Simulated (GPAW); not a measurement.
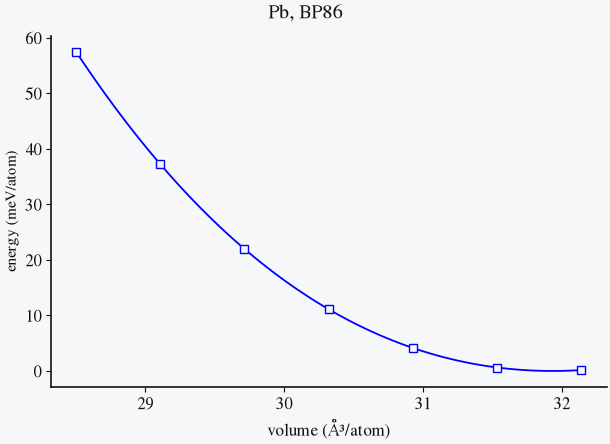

The picture above shows the energy against volume for Pb, space group Fm-3m (No. 225).

The given structure:
```
Pb
1.0
     3.50021    0.00000    0.00000
     1.75010    3.03127    0.00000
     1.75010    1.01042    2.85791
Pb
1
Direct
  0.00000 0.00000 0.00000
```

How it was computed, with GPAW 26.7.0: PAW DFT in plane waves, on a grid or in atomic orbitals, no spin polarisation; energies at scaled volumes of the given cell, shape and fractions fixed, counted from the fit's minimum, third-order Birch-Murnaghan fit. Level: BP86.

- k mesh: 9×9×9
- occupations: Fermi–Dirac
- smearing width: 0.05 eV
- potentials: PAW data sets made by gpaw setup for the functional
- wave cutoff: 600 eV
- program settings: basis pw

Give the fitted equation-of-state parameters.

A third-order Birch–Murnaghan fit gives V0 = 31.93 Å³/atom, B0 = 39.2 GPa and B′ = 5.4.

Caveats: spin-orbit coupling left out, heavy elements.

The computed values:

```
volume (Å³/atom)  energy (meV/atom)
           28.50              57.54
           29.11              37.28
           29.72              21.99
           30.32              11.12
           30.93               4.17
           31.54               0.60
           32.14               0.17
```

Timing: the BP86 equation of state behind this needed 59 s of wall time on one thread of Arm Neoverse V1. The host was shared with other jobs, which can slow a run.
